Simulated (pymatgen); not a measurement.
# ScMnO₃ seen with X-rays and with neutrons

ScMnO₃, monoclinic, space group P2₁/c (No. 14), with a = 5.117 Å, b = 5.423 Å, c = 9.099 Å and β = 120.0° (computed by DFT). Both patterns were computed from this one structure by kinematic theory, for Co Kα radiation (1.7903 Å) and neutrons of 1.225 Å (nuclear scattering alone). The axis Q = 4π sin θ/λ doesn’t depend on the wavelength, so lines of the same planes stand at the same place.

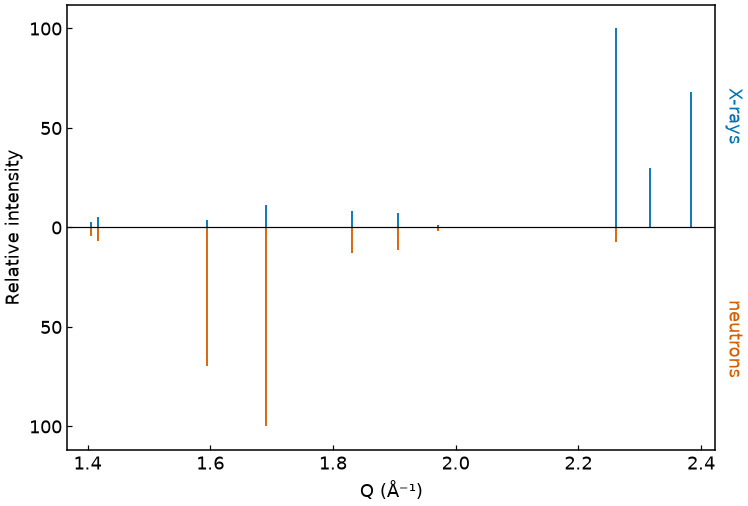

In the range that both cover, (111) (d = 2.778 Å) is the strongest line with X-rays and (111̄) (d = 3.716 Å) with neutrons. (111̄) goes from 11 % with X-rays to 100 % with neutrons. (111) goes from 100 % with X-rays to 7 % with neutrons. X-rays scatter from electrons, so Mn with 25 of them outweighs O with 8, and the atoms' scattering falls off towards high Q. Neutrons scatter from nuclei, without such a fall-off, and with scattering lengths that have nothing to do with the number of electrons: −3.7 fm for Mn, 12.3 fm for Sc and 5.8 fm for O. The negative sign of Mn means a phase opposite to that of the other nuclei. The X-ray pattern was computed with the atoms at rest, the neutron pattern with B factors of 0.8 to 1.2 Å². Both patterns are scaled to their strongest line in the range shown; lines under about 1 % are missing. The structure is taken as given: this run doesn't tell whether it is the form that the compound takes at room conditions.

Run times and hardware (pymatgen, ScMnO3), all on 1 thread of Arm Neoverse V1, shared host:

| run | wall time |
| --- | --- |
| X-ray powder pattern | 1.4 s |
| neutron powder pattern | 1.5 s |
